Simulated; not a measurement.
# What other settings do to the phonons of AlAu (Pm-3m)

Aim: a phonon run on AlAu (Pm-3m) at the usual settings, then tests of other inputs against it.

Main program and level: unnamed code; DFT LDA, scalar-relativistic, plane waves, norm-conserving pseudopotentials.

## 1. The structure

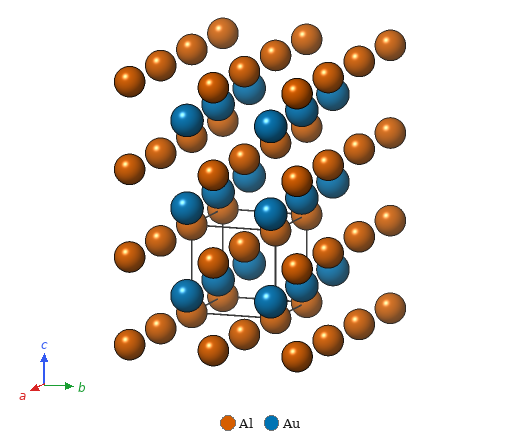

The cell as given, slightly off an axis (aluminium orange, gold blue). 3×2×3 cells are drawn. Some periodic images of atoms are drawn too.

## 2. Zone-centre response

The cell comes from relaxations at this level that are not shown. The zone centre comes first: it holds the modes that light can see, as far as symmetry allows. No field response is asked, since the mesh shows no gap.

input.yaml reads:

```yaml
crystal:
  lattice:
    - [3.1472634365, 0.0, 0.0]
    - [0.0, 3.1472634365, 0.0]
    - [0.0, 0.0, 3.1472634365]
  atoms:
    - { symbol: Al, position: [0.0, 0.0, 0.0] }
    - { symbol: Au, position: [0.5, 0.5, 0.5] }
kpoints:
  mp_grid: { grid: [12, 12, 12] }
hamiltonian:
  xc: lda
  pseudopotentials: { kind: nc }
scf:
  occupations: { method: methfessel_paxton, width: 0.15 }
output:
  eigenvalues: true
phonons:
  method: dfpt
```

Command:

```console
$ dft run input.yaml --threads 4 --pin off --max-ram 7168MiB --backend cpu --events-out ev --progress --plain --runs-dir out
```

The log of the run:

```text
Engine: dft, aarch64-unknown-linux-gnu
Pseudopotentials: kind: nc
Pseudopotential: Al, nc, valence charge 3, recommended cutoff 598.650497 eV (normal), Al.nc.paw (PseudoDojo's, or run here from an input of PseudoDojo's: the run reads no file of this project's for it)
Pseudopotential: Au, nc, valence charge 19, recommended cutoff 1034.032677 eV (normal), Au.nc.paw (PseudoDojo's, or run here from an input of PseudoDojo's: the run reads no file of this project's for it)
Functional definition: SPW92
  exchange = slater_x
  correlation = pw_c
Crystal: 2 atoms, lattice volume = 31.174 Å³
Basis set: ecut = 1034.032677 eV, 2373 PW (Γ), exchange–correlation on 72×72×72 points (8 copies of the dense FFT grid, shifted against one another)
Bands: 15, of which v1, the nominal top of the filled ones, is band 11 counted from 1 (10 counted from 0)
Symmetry: 48 space group operations
k-points: 196 of 1728 (irreducible under 8 space group operations, time reversal used)
Non-local potential: Al, projectors of the file, l = 0: 2, l = 1: 2, l = 2: 2
Non-local potential: Au, projectors of the file, l = 0: 2, l = 1: 2, l = 2: 2, l = 3: 1
Initial density: superposition of atomic densities (chi_scale 0.1, normalization cell, long waves kept (reshape's long-wave potential 0.00 eV rms))
Initial wavefunctions: pseudopotential atomic-orbital guess
Functional: x = slater, c = lda
SCF iter   1: F=—  HF=-4081.408630 eV  |F-HF|=—  |Δ(HF+E_count)|=         —  Δρ=1.17e-1  dr2=5.10e0  ethr=3.10e-3  ⟨swp⟩=7.2  Hψ=19035  notcnv=0
preconditioner: auto → none  [metal: Δε(μ)=0.020 eV  Ē_g=9.695 eV  σ=0.150 eV  W_gap=0.11  n_scr=6 (ndim 8)  ℏωp=24.9 eV  f_vac=0.000  D(μ)=0.73/eV (n_scr^D=6)  sad-step TF]
SCF iter   2: F=—  HF=-4080.165336 eV  |F-HF|=—  |Δ(HF+E_count)|=    1.24e0  S|Δr|=    0.00e0  Δρ=3.29e-2  dr2=2.96e-1  ethr=3.10e-3  ⟨swp⟩=4.4  Hψ=8087  notcnv=0  defer=10
SCF iter   3: F=—  HF=-4080.080705 eV  |F-HF|=—  |Δ(HF+E_count)|=   8.46e-2  S|Δr|=    0.00e0  Δρ=9.07e-3  dr2=1.83e-2  ethr=1.35e-3  ⟨swp⟩=2.0  Hψ=4597  notcnv=0  defer=10
SCF iter   4: F=—  HF=-4080.075357 eV  |F-HF|=—  |Δ(HF+E_count)|=   5.35e-3  S|Δr|=    0.00e0  Δρ=1.00e-3  dr2=1.37e-4  ethr=8.31e-5  ⟨swp⟩=2.2  Hψ=4416  notcnv=0  defer=8
SCF iter   5: F=—  HF=-4080.075341 eV  |F-HF|=—  |Δ(HF+E_count)|=   1.55e-5  S|Δr|=    0.00e0  Δρ=1.02e-4  dr2=2.44e-6  ethr=6.21e-7  ⟨swp⟩=2.2  Hψ=5657  notcnv=0  defer=8
SCF iter   6: F=—  HF=-4080.075339 eV  |F-HF|=—  |Δ(HF+E_count)|=   1.72e-6  S|Δr|=    0.00e0  Δρ=3.05e-5  dr2=1.22e-7  ethr=1.11e-8  ⟨swp⟩=2.8  Hψ=4995  notcnv=0  defer=8
SCF iter   7: F=—  HF=-4080.075339 eV  |F-HF|=—  |Δ(HF+E_count)|=   2.69e-8  S|Δr|=    0.00e0  Δρ=4.68e-6  dr2=7.57e-9  ethr=5.56e-10  ⟨swp⟩=2.1  Hψ=4337  notcnv=0  defer=8
SCF iter   8: F=—  HF=-4080.075339 eV  |F-HF|=—  |Δ(HF+E_count)|=   1.71e-9  S|Δr|=    0.00e0  Δρ=7.14e-7  dr2=1.92e-10  ethr=3.44e-11  ⟨swp⟩=2.3  Hψ=4502  notcnv=0  defer=8
SCF iter   9: F=-4080.075339 eV  HF=-4080.075339 eV  |F-HF|=9.09e-13  |Δ(HF+E_count)|=  3.59e-11  S|Δr|=    0.00e0  Δρ=4.42e-8  dr2=7.73e-13  ethr=1.00e-12  ⟨swp⟩=12.2  Hψ=21903  notcnv=0
SCF 1 converged in 9 iterations: F = -4080.075339 eV  dr2 = 7.73e-13
DFPT response loops at Γ: preconditioner auto → Kerker (q_TF=auto, 2.574 Å⁻¹) (partly filled bands, converged f_vac=0.002); β = 1.00, the filter's whole step (`scf.mixing.beta` (0.50) is not read by the response loops under this deck's `scf.mixing.preconditioner`; to damp them name `kerker` or `kerker_dos`, under which they read `scf.mixing.beta`, and type it under 1.00, their step now; both keys bind the ground state too); Broyden in place of MSR1
SCF converged after 9 iterations
Stability not checked: this state was not tested for a lower state beside it, because cold or Methfessel-Paxton smearing, or corrected tetrahedra, fill the levels in a way that the test cannot read (fill_not_monotonic; see scf.lower_state_search)
Free energy (F): -4080.075339 eV
Harris-Foulkes:  -4080.075339 eV  (|F-HF|=9.09e-13)
Internal energy: -4080.075713 eV  (E = F + TS)
E sigma→0 (E₀):  -4080.075433 eV
Entropy (-TS):   0.000373 eV (0.187 meV/atom)
Fermi energy:    16.453250 eV
--- Per-component energies (eV) ---
  E_band       = -284.917033
  E_kinetic    = 1178.123037
  E_local      = -3013.042576  (includes V_loc(G=0)·N_el)
  E_nonlocal   = 72.992884
  E_hartree    = 1007.955721
  E_xc         = -715.396332
  E_vxc        = -538.901862  (∫ρ·V_xc dr)
  E_ewald      = -2610.708446
  E_smearing   = 0.000373  (= −TS)
  E_closure    = -0.000000  (closes the sum)
  Σ components = -4080.075339   (vs F -4080.075339, Δ=0.00e0)
--- Band table (eV; the first three rows and the last of 196) ---
  k-point 0: bands = [... 7 lower, 11.4687, 11.4687, 11.4687, 19.2442, 19.2442, 19.2442, 23.6888, 24.0568]
  k-point 1: bands = [... 7 lower, 11.3881, 11.3881, 11.4773, 18.3772, 19.4344, 19.4344, 23.8890, 23.9096]
  k-point 2: bands = [... 7 lower, 11.1806, 11.1806, 11.5010, 16.7787, 19.9707, 19.9707, 23.5207, 24.0655]
  k-point 195: bands = [... 7 lower, 12.4781, 12.4781, 16.0712, 17.1571, 17.1571, 17.1571, 18.7690, 20.3177]
--- Phonons (Γ-DFPT): 2 representative perturbations + reference, on 196 of 1728 k-points (Σ response iterations 7) ---
  k mesh reduced under 8 symmetry operations, with k and −k counted as one. Each operation leaves every solved perturbation unchanged. A smaller set is not used because it would not reduce the number of displacements times k-points to solve
  ASR residual: 3.131e-5 → 0.000e0 eV/Å²; symmetrization residual: 8.935e-6 eV/Å²
  ASR residual per site (eV/Å²): 6.55e-6 3.13e-5
  Γ frequencies (cm⁻¹): 0.00 0.00 0.00 159.48 159.48 159.48
  non-analytic LO–TO correction: not included (Born effective charges unavailable; polar crystals: no LO–TO splitting at Γ)
```

The job ended after 28 s (4 threads of Arm Neoverse V1, shared host; peak memory 0.99 GiB; 1.7 min of CPU time).

Reading the cycles: dr2 is the Hartree energy of the density residual (eV), the measure of convergence; HF is the Harris–Foulkes estimate of the energy, which meets the free energy F at convergence.

Numbers from this step:

- volume per atom: 15.59 Å³
- gap on the k-mesh: 0 eV
- sum-rule residual before enforcement: 3.13e-5 eV/Å²
- point group: m-3m
- highest optical mode at the zone centre (no LO-TO term): 159.5 cm⁻¹
- lowest optical zone-centre mode: 159.5 cm⁻¹

Patterns of degenerate modes are one choice out of their space. The modes at Γ (shares of kinetic energy by element, %):

| mode | frequency (cm⁻¹) | symmetry | Al % | Au % |
| --- | --- | --- | --- | --- |
| 1 | 0.0 | acoustic | 12 | 88 |
| 2 | 0.0 | acoustic | 12 | 88 |
| 3 | 0.0 | acoustic | 12 | 88 |
| 4 | 159.5 | T1u | 88 | 12 |
| 5 | 159.5 | T1u | 88 | 12 |
| 6 | 159.5 | T1u | 88 | 12 |

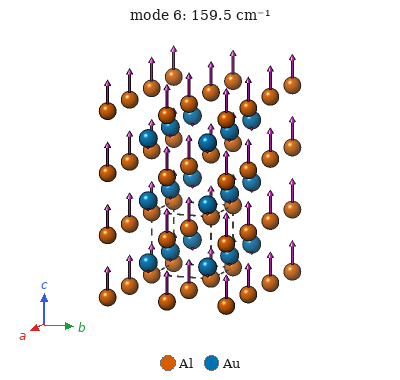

Displacement patterns of mode 6 at Γ; arrows are exaggerated. 3×2×3 cells are drawn. Some periodic images of atoms are drawn too.

Before it was imposed, the acoustic sum rule was missed by 3.1e-5 eV/Å². Small misses are needed for a sound result but don't prove that mesh and cutoff are converged. The lowest optical mode is real, 159 cm⁻¹.

## 3. The dispersion

Stability and thermal properties need the whole zone. Linear response on a 4×4×4 q mesh gives force constants as far as a supercell of that size would.

Edit input.yaml of step 2 so:

```diff
@@ -19 +19,8 @@
   method: dfpt
+  qmesh: [4, 4, 4]
+  temperatures: { t_max: 1000, t_step: 50 }
+  qpath:
+    path:
+      - [[0.0, 0.0, 0.0], [0.0, 0.5, 0.0], [0.5, 0.5, 0.0], [0.0, 0.0, 0.0], [0.5, 0.5, 0.5], [0.0, 0.5, 0.0]]
+      - [[0.5, 0.5, 0.5], [0.5, 0.5, 0.0]]
+    npoints: 10
```

The log of the run:

```text
[...]
Crystal: 2 atoms, lattice volume = 31.174 Å³
Basis set: ecut = 1034.032677 eV, 2373 PW (Γ), exchange–correlation on 72×72×72 points (8 copies of the dense FFT grid, shifted against one another)
Bands: 15, of which v1, the nominal top of the filled ones, is band 11 counted from 1 (10 counted from 0)
Symmetry: 48 space group operations
k-points: 84 of 1728
[...]
SCF iter   1: F=—  HF=-4081.408588 eV  |F-HF|=—  |Δ(HF+E_count)|=         —  Δρ=1.17e-1  dr2=5.10e0  ethr=3.10e-3  ⟨swp⟩=7.2  Hψ=8164  notcnv=0
[...]
SCF iter   9: F=-4080.075339 eV  HF=-4080.075339 eV  |F-HF|=1.82e-12  |Δ(HF+E_count)|=  2.68e-11  S|Δr|=    0.00e0  Δρ=4.65e-8  dr2=9.43e-13  ethr=1.00e-12  ⟨swp⟩=12.3  Hψ=9367  notcnv=0
SCF 1 converged in 9 iterations: F = -4080.075339 eV  dr2 = 9.43e-13
[...]
iter 1 solved again at ethr=1.49e-7 eV; its pass at ethr=3.10e-3 eV (dr2=3.28e-5 eV) is discarded
SCF iter   1: F=—  HF=-4080.075340 eV  |F-HF|=—  |Δ(HF+E_count)|=         —  Δρ=2.21e-6  dr2=1.14e-9  ethr=1.49e-7  ⟨swp⟩=5.3  Hψ=13686  notcnv=0
eigensolver tolerance schedule: the retry pair's looser diagonalisation over-reported the residual by 28892.58 of it (diagonalisation noise at an unbounded share of the residual, at the tolerance the schedule requests for it); recorded, not acted on — ethr = c·dr2/N_el stays at c = 1.0e-1
[...]
SCF iter   2: F=—  HF=-4080.075339 eV  |F-HF|=—  |Δ(HF+E_count)|=   5.73e-7  S|Δr|=    0.00e0  Δρ=2.63e-6  dr2=2.04e-9  ethr=5.17e-12  ⟨swp⟩=4.5  Hψ=3950  notcnv=0
[...]
SCF iter   7: F=-4080.075339 eV  HF=-4080.075339 eV  |F-HF|=5.46e-12  |Δ(HF+E_count)|=  6.82e-12  S|Δr|=    0.00e0  Δρ=1.62e-7  dr2=5.99e-12  ethr=1.00e-12  ⟨swp⟩=2.1  Hψ=3433  notcnv=0
SCF 2 converged in 7 iterations: F = -4080.075339 eV  dr2 = 5.99e-12
phonons: the bands overlap, so this run is a metal and interpolates without the dipole-dipole term. If the crystal is really an insulator or semiconductor, its LO-TO splitting is missing
NSCF: frozen V_eff on 84 k-points
WARN: eigensolver did not converge (k=79): 1 band(s) unlocked after 2 eigensolves, warm-restarted (20 sweeps on the last) at ethr=1.05e-12 eV (storage-precision floor; scheduled 1.00e-12 eV) (lowest unlocked band 14, counted from 0; max residual 1.59e-5 eV among the unlocked bands, 1.59e-5 eV over every band; other slots of this pass that fall short are told together in one closing line; warning suppressed until the next SCF loop or pass starts)
[...]
DFPT response loops at q = (0, 0, 0) (fractional): preconditioner auto → Kerker (q_TF=auto, 2.574 Å⁻¹) (partly filled bands, converged f_vac=0.002); β = 1.00, the filter's whole step (`scf.mixing.beta` (0.50) is not read by the response loops under this deck's `scf.mixing.preconditioner`; to damp them name `kerker` or `kerker_dos`, under which they read `scf.mixing.beta`, and type it under 1.00, their step now; both keys bind the ground state too); Broyden in place of MSR1
[...]
SCF converged after 9 iterations
[...]
Free energy (F): -4080.075339 eV
[...]
Internal energy: -4080.075713 eV  (E = F + TS)
E sigma→0 (E₀):  -4080.075433 eV
Entropy (-TS):   0.000373 eV (0.187 meV/atom)
Fermi energy:    16.453250 eV
[...]
--- Band table (eV; the first three rows and the last of 84) ---
  k-point 0: bands = [... 7 lower, 11.4687, 11.4687, 11.4687, 19.2442, 19.2442, 19.2442, 23.6888, 24.0568]
  k-point 1: bands = [... 7 lower, 11.3881, 11.3881, 11.4773, 18.3772, 19.4344, 19.4344, 23.8890, 23.9096]
  k-point 2: bands = [... 7 lower, 11.1806, 11.1806, 11.5010, 16.7787, 19.9707, 19.9707, 23.5207, 24.0655]
  k-point 83: bands = [... 7 lower, 12.4781, 12.4781, 16.0712, 17.1571, 17.1571, 17.1571, 18.7690, 20.3177]
--- Phonons (Γ-DFPT): 2 representative perturbations + reference (Σ response iterations 5) ---
  ASR residual: 2.231e-5 → 0.000e0 eV/Å²; symmetrization residual: 1.027e-5 eV/Å²
  ASR residual per site (eV/Å²): 7.48e-6 2.23e-5
  Γ frequencies (cm⁻¹): 0.00 0.00 0.00 159.48 159.48 159.48
--- Phonons (arbitrary-q DFPT): 10 irreducible q on the 4×4×4 mesh ---
  q = [0.0000, 0.0000, 0.0000] (star 1, of the zone-centre solve; hermiticity 9.25e-6, symmetrization 1.96e-14): -0.00 0.00 0.00 159.48 159.48 159.48
  q = [0.0000, 0.0000, 0.2500] (star 6, 4 solved perturbations in 1848 linear systems a pass and spin channel, the states on 588 of 1728 k-point pairs; hermiticity 3.13e-7, symmetrization 1.04e-12, the responses' own estimated error 1.2e-4 eV/Å²): 20.34 20.34 68.10 175.96 175.96 231.95
[...]
q = [0.0000, 0.2500, -0.5000] (star 12, 6 solved perturbations on 588 of 1728 k-point pairs; hermiticity 1.91e-6, symmetrization 8.23e-14, the responses' own estimated error 1.1e-4 eV/Å²): 18.02 51.26 53.94 177.62 221.26 266.50
[...]
sum rule: each row above includes the acoustic sum rule's correction from the zone centre's row sums; it moved no ω² by more than (0.27 cm⁻¹)²
  mesh force constants: q→R imaginary residual 4.54e-18; ASR residual 2.231e-5 → 0.000e0 eV/Å²; symmetrization residual 4.441e-15 eV/Å²
  interpolated dispersion: 62 rows × 6 modes
  density of states and harmonic sums: on the 20×20×20 q-mesh, interpolated from the force constants of a 4×4×4 supercell (no non-analytic term)
  largest difference from the sums on the solved wave vectors: F 3.96e-2 eV, S 4.79e-5 and C_V 8.80e-6 eV/K
  zero-point energy: 0.047117 eV/cell   skipped modes (ω ≤ 0): 104, of them read as no rigid motion or as one in doubt: 101 (2.791e-1 modes/cell left out, lowest -46.70 cm⁻¹)   left out of the sums: 4.66e-2 of the cell's modes: C_V's classical limit lies that fraction below 3 k_B per atom; for a crystal, a wire or a layer, F and S can be off by more, and a phonons.interpolated_qmesh denser along its periods is the remedy for the sampling
```

Run time: 7.3 min. Hardware: 4 threads; peak memory 3.3 GiB.

This step gave:

* sum-rule residual before enforcement: 2.23e-5 eV/Å²
* lowest frequency on the path: -46.70 cm⁻¹
* highest frequency on the path or at a solved wavevector: 286.8 cm⁻¹
* lowest mode on the q mesh (acoustic modes at Γ apart): -46.7 cm⁻¹

Frequencies (cm⁻¹) solved at each irreducible wavevector; negative means imaginary. Frequencies by wavevector, by row:

| q in reciprocal lattice units | star | mode 1 | mode 2 | mode 3 | mode 4 | mode 5 | mode 6 |
| --- | --- | --- | --- | --- | --- | --- | --- |
| 0 0 0 | 1 | 0 | 0 | 0 | 159.5 | 159.5 | 159.5 |
| 0 0 0.25 | 6 | 20.3 | 20.3 | 68.1 | 176 | 176 | 231.9 |
| 0 0 -0.5 | 3 | 30.4 | 30.4 | 86.2 | 183.9 | 183.9 | 286.8 |
| 0 0.25 0.25 | 12 | -6 | 20.8 | 70.8 | 177.8 | 209.8 | 249.2 |
| 0 0.25 -0.5 | 12 | 18 | 51.3 | 53.9 | 177.6 | 221.3 | 266.5 |
| 0 -0.5 -0.5 | 3 | -46.7 | -46.7 | -42.1 | 168.3 | 243.3 | 243.3 |
| 0.25 0.25 0.25 | 8 | 40.5 | 40.5 | 52.2 | 208.2 | 208.2 | 240.1 |
| 0.25 0.25 -0.5 | 12 | 33.5 | 37.7 | 54.2 | 206.8 | 214.4 | 249.7 |
| 0.25 -0.5 -0.5 | 6 | 30.9 | 30.9 | 57.4 | 201.4 | 235.2 | 235.2 |
| -0.5 -0.5 -0.5 | 1 | 66.3 | 66.3 | 66.3 | 218.9 | 218.9 | 218.9 |

Symmetry leaves 10 wavevectors to solve. The lowest mode among them, the acoustic zeros apart, lies at q = (0, -0.5, -0.5) and is imaginary, 46.7i cm⁻¹, so the energy falls along it.

## 4. Test: a larger cell

The change under test: a larger cell. A larger cell should soften most modes. Against the base run the input also has a 2×2×2 q mesh and a cap on SCF iterations.

Edit input.yaml of step 3 so:

```diff
@@ -2,5 +2,5 @@
   lattice:
-    - [3.1472634365, 0.0, 0.0]
-    - [0.0, 3.1472634365, 0.0]
-    - [0.0, 0.0, 3.1472634365]
+    - [3.3360992427, 0.0, 0.0]
+    - [0.0, 3.3360992427, 0.0]
+    - [0.0, 0.0, 3.3360992427]
   atoms:
@@ -15,2 +15,3 @@
   occupations: { method: methfessel_paxton, width: 0.15 }
+  max_iter: 90
 output:
@@ -19,3 +20,3 @@
   method: dfpt
-  qmesh: [4, 4, 4]
+  qmesh: [2, 2, 2]
   temperatures: { t_max: 1000, t_step: 50 }
```

The log of the run:

```text
[...]
Crystal: 2 atoms, lattice volume = 37.129 Å³
Basis set: ecut = 1034.032677 eV, 2801 PW (Γ), exchange–correlation on 72×72×72 points (8 copies of the dense FFT grid, shifted against one another)
Bands: 15, of which v1, the nominal top of the filled ones, is band 11 counted from 1 (10 counted from 0)
Symmetry: 48 space group operations
k-points: 84 of 1728
[...]
SCF iter   1: F=—  HF=-4080.926036 eV  |F-HF|=—  |Δ(HF+E_count)|=         —  Δρ=1.00e-1  dr2=4.79e0  ethr=3.10e-3  ⟨swp⟩=6.9  Hψ=7929  notcnv=0
[...]
SCF iter   9: F=-4079.746246 eV  HF=-4079.746246 eV  |F-HF|=9.09e-13  |Δ(HF+E_count)|=  8.19e-12  S|Δr|=    0.00e0  Δρ=7.82e-8  dr2=7.01e-13  ethr=1.00e-12  ⟨swp⟩=10.6  Hψ=8697  notcnv=0
SCF 1 converged in 9 iterations: F = -4079.746246 eV  dr2 = 7.01e-13
[...]
SCF iter   8: F=-4079.746246 eV  HF=-4079.746246 eV  |F-HF|=3.64e-12  |Δ(HF+E_count)|=  2.73e-12  S|Δr|=    0.00e0  Δρ=1.59e-7  dr2=5.50e-12  ethr=1.00e-12  ⟨swp⟩=4.2  Hψ=3706  notcnv=0
SCF 2 converged in 8 iterations: F = -4079.746246 eV  dr2 = 5.50e-12
[...]
SCF converged after 9 iterations
[...]
Free energy (F): -4079.746246 eV
[...]
Internal energy: -4079.747202 eV  (E = F + TS)
E sigma→0 (E₀):  -4079.746485 eV
Entropy (-TS):   0.000956 eV (0.478 meV/atom)
Fermi energy:    12.848384 eV
[...]
--- Band table (eV; the first three rows and the last of 84) ---
  k-point 0: bands = [... 7 lower, 8.6602, 8.6602, 8.6602, 15.7378, 15.7378, 15.7378, 18.3595, 20.2501]
  k-point 1: bands = [... 7 lower, 8.6023, 8.6023, 8.6663, 14.8372, 15.8952, 15.8952, 18.8315, 20.1675]
  k-point 2: bands = [... 7 lower, 8.4517, 8.4517, 8.6830, 13.3116, 16.3449, 16.3449, 19.2557, 19.9426]
  k-point 83: bands = [... 7 lower, 9.4035, 9.4035, 12.1712, 14.1746, 14.1746, 14.1746, 14.5480, 16.2354]
[...]
ASR residual: 2.373e-4 → 0.000e0 eV/Å²; symmetrization residual: 1.174e-5 eV/Å²
  ASR residual per site (eV/Å²): 1.27e-5 2.37e-4
  Γ frequencies (cm⁻¹): -30.59 -30.59 -30.59 0.00 0.00 0.00
--- Phonons (arbitrary-q DFPT): 4 irreducible q on the 2×2×2 mesh ---
[...]
interpolated dispersion: 62 rows × 6 modes
[...]
```

Wall time 94 s (4 threads); peak memory 1.5 GiB; 6.1 min of CPU time.

The run finished. A setting was moved off its sound value on purpose, so it serves as a test and not as the result.

The fault put into the input: a cell 6 % too long on each side.

(Continued in part 2 of 2.)

[Logs are printed without paths, hosts, clocks, repeated set-up lines and the standing remarks that a program may print on its own settings, such as how far it seeks lower states.]

[Hosts, paths, dates, database ids (printed as entryN), source tags and the programs' standing remarks are cut or masked in the printed files.]
